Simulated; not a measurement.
# Thermal conductivity of KI

KI in the cubic space group Fm3̄m; a = 6.817 Å. LDA force constants from the program, at the computed lattice constants; third-order terms from a 3 × 3 × 3 supercell, between atoms up to 5.0 Å apart, 15 × 15 × 15 phonon wavevectors.

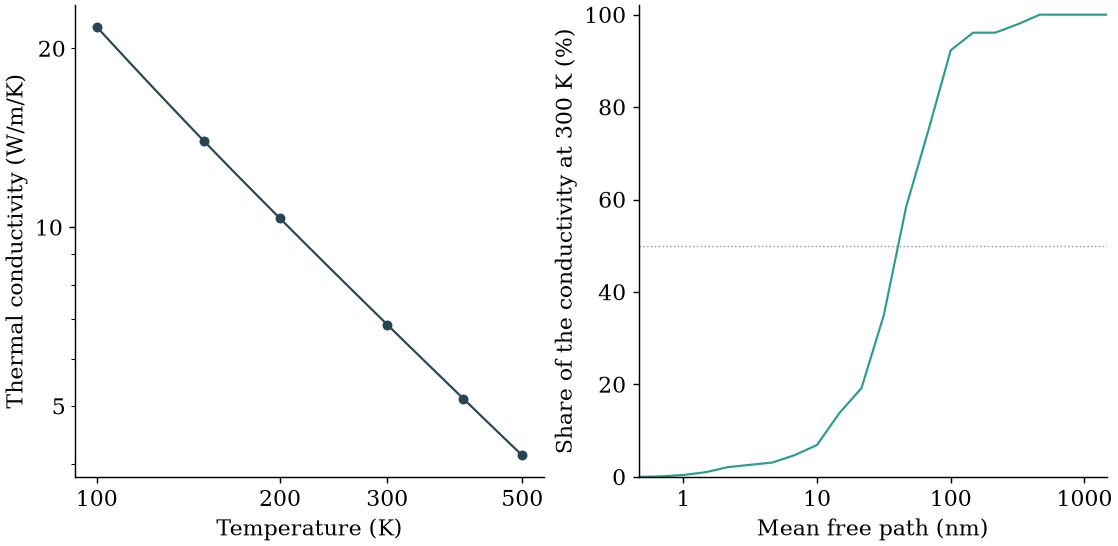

At 300 K the lattice conducts 6.9 W/m/K. From 300 K up the conductivity falls as T to the power −0.99, close to the 1/T that scattering between three phonons gives. In the relaxation-time approximation half of the heat at 300 K is carried by phonons with mean free paths under 41 nm. A film or grain of 40 nm would therefore conduct clearly worse than the bulk. Steps at the longest paths come from the finite mesh of wavevectors. Three-phonon scattering and scattering by natural isotopes are included, solved beyond the relaxation-time approximation. Four-phonon processes, which would lower the values, aren't included, nor are surfaces and defects, which limit real samples at low temperature.

Measured cost: 40 min on 16 threads of Arm Neoverse V2, shared host (finite-displacement phonons and thermal conductivity, LDA, KI, 2 atoms in the unit cell, k-mesh 6×6×6, cutoff 420 eV, q-mesh 6×6×6, third-order supercell 3×3×3, dense mesh 15×15×15).
